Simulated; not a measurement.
# Run report: Ca2As, geometry relaxation (part 1 of 2)

The run: geometry relaxation of Ca2As (I4/mmm, 6 atoms in the cell). Method and program: DFT PBE, scalar-relativistic, plane waves, PAW, no spin polarisation.

The structure derives from an entry of the Crystallography Open Database.

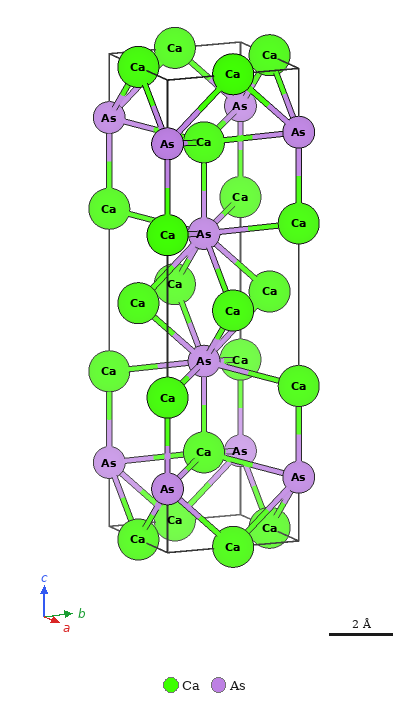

Fig. 1: The input geometry (ball-and-stick view of the cell 2 times as large as that of the calculation, set on its symmetry axes, seen slightly off an axis). An atom can appear more than once, as a periodic image.

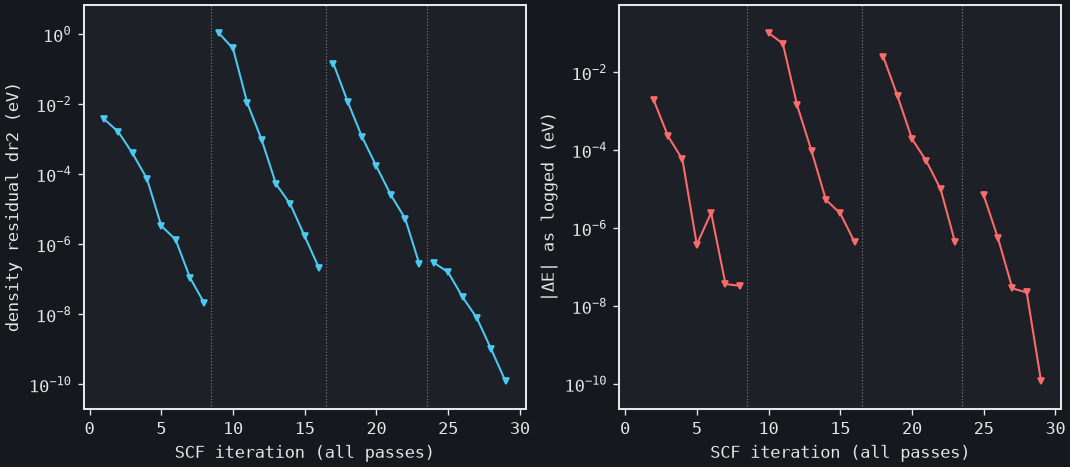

Fig. 2: Convergence of the self-consistent field: density residual dr2 and size of the energy change against the SCF iteration. The dotted lines part the SCF passes of the relaxation: geometry steps, rejected trials and re-solves on a re-selected basis. The passes take 8, 8, 7 and 6 iterations.

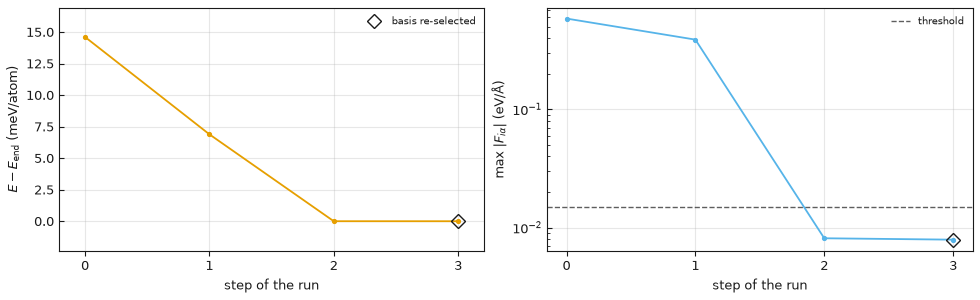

Fig. 3: Progress of the relaxation, step by step (the first geometry is step 0 here and step 1 in the log).

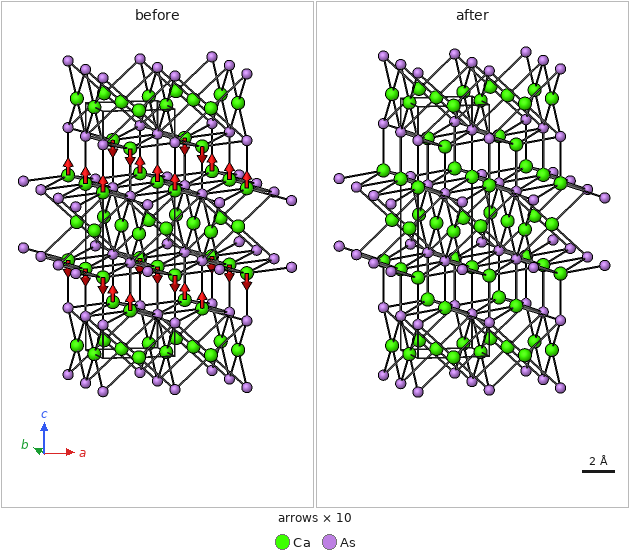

Fig. 4: Before (left) and after (right) the relaxation, at one scale (ball-and-stick view of the cell 2 times as large as that of the calculation, set on its symmetry axes, repeated 2 × 2 × 1, with bonded neighbours outside it, seen slightly off an axis). The red arrows give the displacements (without the part carried along by the change of the cell), magnified 10 times. The largest moves relative to the cell, 0.12 Å, are those of Ca3 and Ca4. By element the largest moves are Ca 0.12 Å, As 0.01 Å. The drawn cell changes at constant volume: a = b 4.630 → 4.587 Å (−0.9 %), c 15.560 → 15.850 Å (+1.9 %). Among the contacts that change: Ca3–As5 3.003 → 2.954 Å. Among the angles that change: As6–Ca3–As6 160.1° → 155.1°, As5–Ca3–As6 100.0° → 102.4°. The space group stays I4/mmm (No. 139). The energy falls by 14.6 meV per atom in 2 geometry steps. The largest force component goes from 0.59 to 0.0079 eV/Å. Pressure: 0.04 GPa at the start and −0.18 GPa at the end. A last SCF at the same geometry on a re-selected plane-wave basis shifts the energy by next to nothing (0.0 meV per atom). (Atoms are counted from 1 in the order of the input.)

The input and output of the run follow.

### Input
```yaml
crystal:
  lattice:
    - [-2.3150000833, 2.3150000833, 7.7800002798]
    - [2.3150000833, -2.3150000833, 7.7800002798]
    - [2.3150000833, 2.3150000833, -7.7800002798]
  atoms:
    - { symbol: Ca, position: [0.5, 0.0, 0.5] }
    - { symbol: Ca, position: [0.0, 0.5, 0.5] }
    - { symbol: Ca, position: [0.328, 0.328, 0.0] }
    - { symbol: Ca, position: [0.672, 0.672, 0.0] }
    - { symbol: As, position: [0.135, 0.135, 0.0] }
    - { symbol: As, position: [0.865, 0.865, 0.0] }
basis:
  ecutwfc: 420
  ecutrho_ratio: 4
kpoints:
  mp_grid: { grid: [8, 8, 8] }
hamiltonian:
  xc: pbe
scf:
  occupations: { method: gaussian, width: 0.05 }
output:
  forces: true
  stress: true
  eigenvalues: true
relax:
  f_tol: 0.015
  max_steps: 40
  cell: { stress_tol: 0.15, fix: [volume] }
```

Launch command:
```bash
dft run input.yaml --threads 4 --pin off --max-ram 8192MiB --backend cpu --events-out ev --progress --plain --runs-dir out
```

### Output
```
basis.fft_grid_basis auto: the FFT boxes are laid along the combinations [[1, 0, 1], [0, 1, 1], [0, 0, 1]] of the cell's own vectors, 4.630, 4.630 and 8.441 Å long. The dense box has 32×32×60 points. Along the cell's own vectors, as sized, it would have 60×60×60, 3.52 times as many. Of the 16 symmetry operations that the crystal satisfies within crystal.symmetry.tolerance (time reversal apart; of a slab, those that keep its plane) the dense box along the cell's own vectors carries 16, and the one as laid loses 12 of those. basis.fft_grid_basis: typed keeps the cell's own vectors: state it where this run's energies or levels are differenced outside the engine with another run's, or held beside a run that keeps those vectors.
Engine: dft, aarch64-unknown-linux-gnu
Pseudopotentials: kind: paw
Pseudopotential: Ca, paw, valence charge 10, recommended cutoff 420 eV (normal), Ca.paw
Pseudopotential: As, paw, valence charge 15, recommended cutoff 420 eV (normal), As.paw
Functional definition: PBE
  parameter kappa = 0.804
  parameter beta = 0.06672455060314922
  exchange = pbe_x(kappa = kappa, mu = beta*pi^2/3)
  correlation = pbe_c(beta = beta)
Crystal: 6 atoms, lattice volume = 166.779 Å³
Basis set: ecut = 420 eV, 3235 PW (Γ), FFT grids on a1+a3, a2+a3, a3, exchange–correlation on 64×64×120 points (8 copies of the dense FFT grid, shifted against one another)
Bands: 42, of which v1, the nominal top of the filled ones, is band 35 counted from 1 (34 counted from 0)
Symmetry: 16 space group operations
Space group: I4/mmm (ITA 139), of the structure as read, at distance tolerance 5.5e-5 Å
k-points: 59 of 512
Non-local potential: Ca, projectors of the file, l = 0: 3, l = 1: 2, l = 2: 2
Non-local potential: As, projectors of the file, l = 0: 2, l = 1: 2, l = 2: 3, l = 3: 1
PAW form: soft (Blöchl's): semilocal exchange-correlation on the pseudo side does not see the compensation charge
PAW one-centre angular grid: Ca, 110 points (default); XC on 64 Gauss nodes
PAW one-centre angular grid: As, 590 points (default); XC on 64 Gauss nodes
Initial density: superposition of atomic densities (neutral atoms: chi_scale 0, normalization atom), corrected by the library's trained network
Initial wavefunctions: pseudopotential atomic-orbital guess
Functional: x = pbe(κ = 0.804, μ = 0.2195149727645171), c = pbe(β = 0.06672455060314922)
SCF iter   1: F=—  HF=-16985.313075 eV  |F-HF|=—  |Δ(HF+E_count)|=         —  Δρ=1.31e-3  dr2=3.79e-3  ethr=1.77e-3  ⟨swp⟩=10.9  Hψ=11882  notcnv=0
preconditioner: auto → Resta (q_TF=auto, 2.361 Å⁻¹)  ε∞=5.8  [insulator: Δε(μ)=0.140 eV  Ē_g=5.572 eV  σ=0.050 eV  W_gap=0.59  n_scr=32 (ndim 8)  ℏωp=12.2 eV  f_vac=0.000  D(μ)=1.25/eV (n_scr^D=2)  ε∞_Penn≈5.8]
SCF iter   2: F=—  HF=-16985.314985 eV  |F-HF|=—  |Δ(HF+E_count)|=   1.91e-3  Δρ=7.64e-4  dr2=1.63e-3  ethr=5.42e-6  ⟨swp⟩=3.0  Hψ=5072  notcnv=0  defer=6
SCF iter   3: F=—  HF=-16985.315211 eV  |F-HF|=—  |Δ(HF+E_count)|=   2.26e-4  Δρ=2.85e-4  dr2=3.93e-4  ethr=2.32e-6  ⟨swp⟩=2.0  Hψ=2882  notcnv=0  defer=6
SCF iter   4: F=—  HF=-16985.315153 eV  |F-HF|=—  |Δ(HF+E_count)|=   5.77e-5  Δρ=1.41e-4  dr2=7.48e-5  ethr=5.61e-7  ⟨swp⟩=2.0  Hψ=2754  notcnv=0  defer=6
SCF iter   5: F=—  HF=-16985.315153 eV  |F-HF|=—  |Δ(HF+E_count)|=   3.76e-7  Δρ=3.26e-5  dr2=3.37e-6  ethr=1.07e-7  ⟨swp⟩=2.0  Hψ=2902  notcnv=0  defer=6
SCF iter   6: F=—  HF=-16985.315151 eV  |F-HF|=—  |Δ(HF+E_count)|=   2.47e-6  Δρ=1.83e-5  dr2=1.36e-6  ethr=4.82e-9  ⟨swp⟩=2.0  Hψ=4179  notcnv=0  defer=6
SCF iter   7: F=—  HF=-16985.315151 eV  |F-HF|=—  |Δ(HF+E_count)|=   3.65e-8  Δρ=6.75e-6  dr2=1.12e-7  ethr=1.94e-9  ⟨swp⟩=2.2  Hψ=2995  notcnv=0  defer=6
SCF iter   8: F=-16985.315151 eV  HF=-16985.315151 eV  |F-HF|=8.96e-9  |Δ(HF+E_count)|=   3.30e-8  Δρ=1.84e-6  dr2=2.07e-8  ethr=1.43e-10  ⟨swp⟩=9.4  Hψ=9558  notcnv=0
SCF 1 converged in 8 iterations: F = -16985.315151 eV  dr2 = 2.07e-8
  greatest PAW one-centre occupation: 0.999 electrons in one spin orbital (limit 2), on the As atom at site 5 (counted from 0), in its partial waves of l = 2
relax step   1: F+E_penalty+E_count = -16985.31515083 eV  Δ(F+E_penalty+E_count) = +0.000e0 eV  max|allowed force component| = 5.875e-1 eV/Å  Δτ_max = 0.0000 Å  P = +0.037 GPa  Ω = 166.779 Å³  fix = [volume]  reactions: volume +0.037 GPa  (8 SCF iters, dr2 threshold 1.00e-7 eV, accepted)
Basis set: ecut = 420 eV, 3259 PW (Γ), FFT grids on a1+a3, a2+a3, a3, exchange–correlation on 64×64×120 points (8 copies of the dense FFT grid, shifted against one another)
Initial density: handed on by an earlier stage of this run
Initial wavefunctions: those handed on with the density
iter 1 solved again at ethr=1.46e-3 eV; its pass at ethr=3.10e-3 eV (dr2=1.02e0 eV) is discarded
SCF iter   1: F=—  HF=-16985.519011 eV  |F-HF|=—  |Δ(HF+E_count)|=         —  Δρ=9.95e-3  dr2=1.08e0  ethr=1.46e-3  ⟨swp⟩=1.0  Hψ=13932  notcnv=0
preconditioner: auto → Kerker (q_TF=auto, 2.361 Å⁻¹)  [metal: Δε(μ)=0.035 eV  Ē_g=5.616 eV  σ=0.050 eV  W_gap=0.36  n_scr=32 (ndim 8)  ℏωp=12.2 eV  f_vac=0.000  D(μ)=1.91/eV (n_scr^D=10)]
SCF iter   2: F=—  HF=-16985.417118 eV  |F-HF|=—  |Δ(HF+E_count)|=   1.02e-1  Δρ=5.60e-3  dr2=3.89e-1  ethr=1.46e-3  ⟨swp⟩=2.1  Hψ=2865  notcnv=0
SCF iter   3: F=—  HF=-16985.362965 eV  |F-HF|=—  |Δ(HF+E_count)|=   5.42e-2  Δρ=9.68e-4  dr2=1.07e-2  ethr=5.56e-4  ⟨swp⟩=3.1  Hψ=3572  notcnv=0
SCF iter   4: F=—  HF=-16985.361561 eV  |F-HF|=—  |Δ(HF+E_count)|=   1.40e-3  Δρ=4.23e-4  dr2=9.57e-4  ethr=1.53e-5  ⟨swp⟩=2.0  Hψ=3049  notcnv=0  defer=3
SCF iter   5: F=—  HF=-16985.361466 eV  |F-HF|=—  |Δ(HF+E_count)|=   9.46e-5  Δρ=1.44e-4  dr2=5.25e-5  ethr=1.37e-6  ⟨swp⟩=2.0  Hψ=4239  notcnv=0  defer=3
SCF iter   6: F=—  HF=-16985.361461 eV  |F-HF|=—  |Δ(HF+E_count)|=   5.33e-6  Δρ=8.04e-5  dr2=1.39e-5  ethr=7.50e-8  ⟨swp⟩=2.0  Hψ=4242  notcnv=0  defer=3
SCF iter   7: F=—  HF=-16985.361463 eV  |F-HF|=—  |Δ(HF+E_count)|=   2.38e-6  Δρ=2.09e-5  dr2=1.69e-6  ethr=1.98e-8  ⟨swp⟩=2.0  Hψ=4232  notcnv=0  defer=3
SCF iter   8: F=-16985.361464 eV  HF=-16985.361464 eV  |F-HF|=4.96e-8  |Δ(HF+E_count)|=   4.37e-7  Δρ=8.21e-6  dr2=2.07e-7  ethr=8.57e-10  ⟨swp⟩=9.3  Hψ=10773  notcnv=0
SCF 2 converged in 8 iterations: F = -16985.361464 eV  dr2 = 2.07e-7
relax step   2: F+E_penalty+E_count = -16985.36146360 eV  Δ(F+E_penalty+E_count) = -4.631e-2 eV  max|allowed force component| = 3.897e-1 eV/Å  Δτ_max = 0.1949 Å  P = -0.148 GPa  Ω = 166.779 Å³  energy of the carried Pulay correction = -5.308e-18 eV  fix = [volume]  reactions: volume -0.148 GPa  (8 SCF iters, dr2 threshold 6.00e-7 eV, accepted)
iter 1 solved again at ethr=2.34e-4 eV; its pass at ethr=3.10e-3 eV (dr2=1.64e-1 eV) is discarded
```

The PBE fixed-volume relaxation behind this (6 atoms in its input) took 33 s of wall time on 4 threads of Arm Neoverse V1, with a peak memory of 0.68 GiB. The host was shared, so the time is rough. The program was a development build.
